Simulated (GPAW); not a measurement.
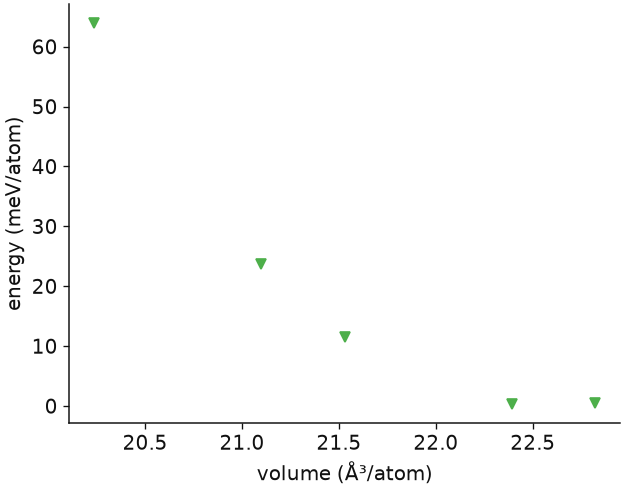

Plotted: energy against volume for As, space group R-3m (No. 166).

Cell as given: a = 4.131 Å, b = 4.131 Å, c = 4.131 Å, α = 54.17°, β = 54.17°, γ = 54.17°; 2 atoms.

Calculation (GPAW 26.7.0): PAW DFT in plane waves, on a grid or in atomic orbitals, no spin polarisation; energies at scaled volumes of the given cell, shape and fractions fixed, counted from the fit's minimum, third-order Birch-Murnaghan fit. Level: PBE.

```json
{"setting": "k mesh", "value": "6×6×6"}
{"setting": "occupations", "value": "Fermi–Dirac"}
{"setting": "smearing width", "value": "0.05 eV"}
{"setting": "potentials", "value": "JTH PAW 2.0"}
{"setting": "wave cutoff", "value": "600 eV"}
{"setting": "program settings", "value": "basis pw"}
```

The points at volume 20.67 Å³/atom and 21.96 Å³/atom are left out of the plot. What values does the calculation give there?

```
volume (Å³/atom)  energy (meV/atom)
           20.67              41.04
           21.96               3.88
```

Limits of the calculation: outside data set cut short; shape and atomic fractions are frozen while scaling, which makes layered, chain and framework solids too stiff.

Timing: a run of the PBE equation of state behind this (2 atoms in its input) took 1.8 min of wall time on one thread of Arm Neoverse V2. The host was shared, so the time is rough.
